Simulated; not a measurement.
# How BP expands on heating

BP (space group F4̄3m, No. 216); a = 4.505 Å. Computed with PBE+D3(BJ) phonons from Quantum ESPRESSO in the quasi-harmonic approximation.

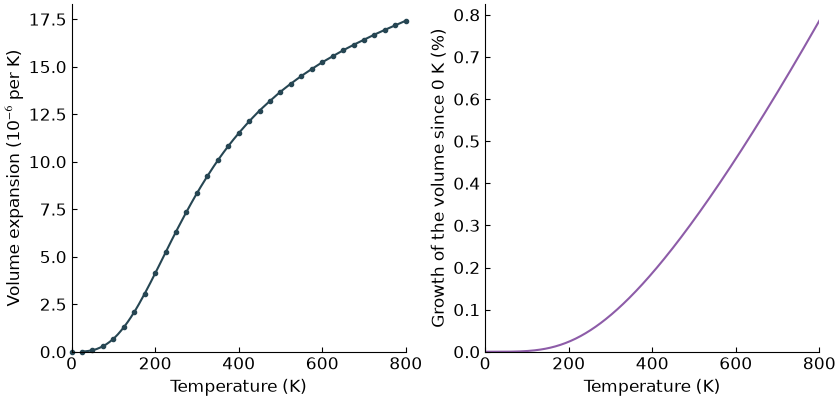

At 300 K the volume grows by 8.3 × 10⁻⁶ per kelvin, which is 2.8 × 10⁻⁶ for a length. From 0 to 800 K the volume grows by 0.79 % in all. The quasi-harmonic approximation behind this lets the phonons depend on the volume and on nothing else, which fails near melting.

Wall times in the study that this comes from, which may hold more runs than are used here (PBE+D3(BJ), BP, cutoff 40 Ry), on shared hosts:

| program | run | atoms | k-mesh | supercell | hardware | runs | wall time |
| --- | --- | --- | --- | --- | --- | --- | --- |
| Quantum ESPRESSO's pw.x | SCF | 2 | 6×6×6 | – | 8 MPI ranks of Arm Neoverse V2 | 1 | 1.2 s |
| Quantum ESPRESSO's pw.x | cell relaxation | 2 | 10×10×10 | – | 8 MPI ranks of Arm Neoverse V2 | 1 | 3.8 s |
| Quantum ESPRESSO's pw.x | SCF | 2 | 12×12×12 | – | 8 MPI ranks of Arm Neoverse V2 | 6 | 1.7 to 1.8 s each |
| Quantum ESPRESSO's d3hess.x | Hessian of the dispersion term | 2 | 12×12×12 | – | 1 thread of Arm Neoverse V2 | 6 | 1.9 to 2.1 s each |
| Quantum ESPRESSO's ph.x | phonons by linear response | 2 | 12×12×12 | – | 8 MPI ranks of Arm Neoverse V2 | 6 | 14 to 15 s each |
| Quantum ESPRESSO's pw.x | SCF | 54 in the unit cell | 3×3×3 | 3×3×3 | 4 MPI ranks of Arm Neoverse V2 | 7 | 8.3 to 12 min each |

Each time is that of one step. Some steps read the files of earlier runs, which need not all be listed here.

[This study's Quantum ESPRESSO runs used version 7.5.]
